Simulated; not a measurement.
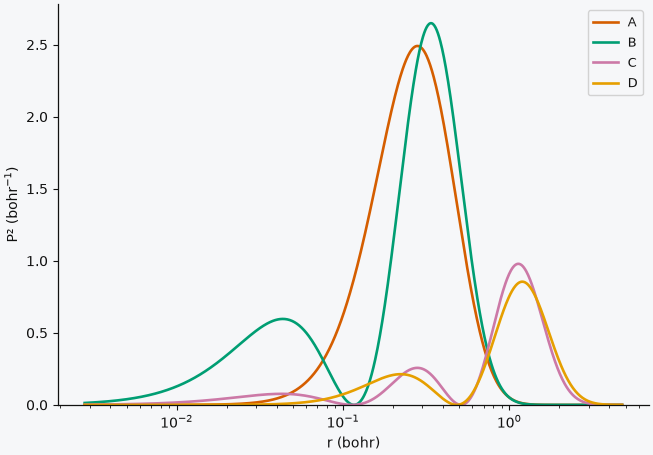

System: the Ar³⁺ ion, configuration [Ne] 3s2 3p3 (high spin). Theory: scalar-relativistic Kohn-Sham, PBE, spin-polarised, spherical densities, point nucleus (computed with the in-house radial solver).

```
Z 18
configuration [Ne] 3s2 3p3
relativity scalar-relativistic
functional pbe,pbe
spin polarised
nucleus point
c 137.035999084
```

The run was one of a batch (task.json lists them), launched with:
```bash
python run_ks.py task.json out
```

The plot shows the radial probability densities P² of 2s up, 2p up, 3s up and 3p up.

Q: Which curve belongs to which orbital?

Answer: A is 2p up; B is 2s up; C is 3s up; D is 3p up. 2p up: outer maximum at 0.280 bohr, ⟨r⟩ = 0.376 bohr, 0 nodes, eigenvalue −278.3 eV; 2s up: outer maximum at 0.338 bohr, ⟨r⟩ = 0.413 bohr, 1 node, eigenvalue −345.1 eV; 3s up: outer maximum at 1.13 bohr, ⟨r⟩ = 1.29 bohr, 2 nodes, eigenvalue −67.3 eV; 3p up: outer maximum at 1.20 bohr, ⟨r⟩ = 1.39 bohr, 1 node, eigenvalue −51.6 eV.

Cost: the run behind this took 0.18 s of wall time on one thread of Intel Xeon Platinum 8259CL. The host was shared with other jobs, which can slow a run.
